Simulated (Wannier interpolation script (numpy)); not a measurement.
# Ni under strain: anomalous Hall conductivity

Nickel (Ni) (space group Fm3̄m, No. 225), with a = 3.524 Å. PBE with spin–orbit coupling in Quantum ESPRESSO, Wannier interpolation from 7 × 7 × 7 to 154 × 154 × 154 k-points, with Fermi occupations at 300 K. Counted along the magnetisation. The other runs scale all edges of this cell.

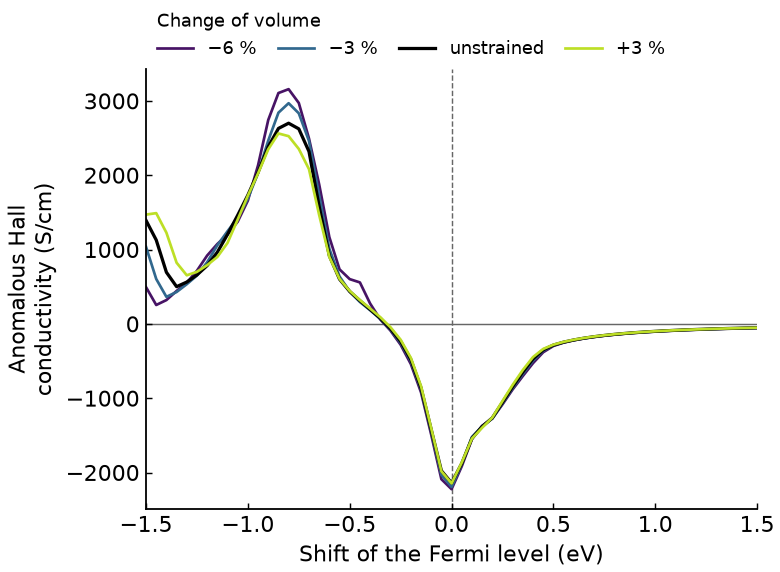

| change of volume | cell volume (Å³) | spin moment (μB a cell) | anomalous Hall conductivity at the Fermi level (S/cm) |
| --- | --- | --- | --- |
| −6 % | 10.28 | 0.65 | −2220 |
| −3 % | 10.61 | 0.66 | −2190 |
| unstrained | 10.94 | 0.67 | −2140 |
| +3 % | 11.27 | 0.68 | −2140 |

At the Fermi level the anomalous Hall conductivity stays within −2220 to −2140 S/cm over the series. Each curve has its own Fermi level as zero. The sums over the strained cells run over 154 × 154 × 154 or 161 × 161 × 161 points. The sum holds the intrinsic contribution only, without scattering.

Unless a measurement is named, the values are calculated.

Wall times in the study that this comes from, which may hold more runs than are used here (PBE, spin-orbit, Ni, 1 atom, cutoff 1129.3 eV), on shared hosts:

| program | run | k-mesh | hardware | runs | wall time |
| --- | --- | --- | --- | --- | --- |
| Quantum ESPRESSO's pw.x | SCF | 10×10×10 | 8 MPI ranks of Arm Neoverse V1 | 4 | 15 to 20 s each |
| Quantum ESPRESSO's pw.x | states at fixed density | 7×7×7 | 8 MPI ranks of Arm Neoverse V1 | 4 | 45 to 49 s each |
| Wannier interpolation script | sums over meshes up to 154×154×154 | 7×7×7 | 8 threads of Arm Neoverse V1 | 3 | 57 to 58 s each |
| Wannier interpolation script | sums over meshes up to 161×161×161 | 7×7×7 | 8 threads of Arm Neoverse V1 | 1 | 58 s |

Each time is that of one step. Some steps read the files of earlier runs, which need not all be listed here.
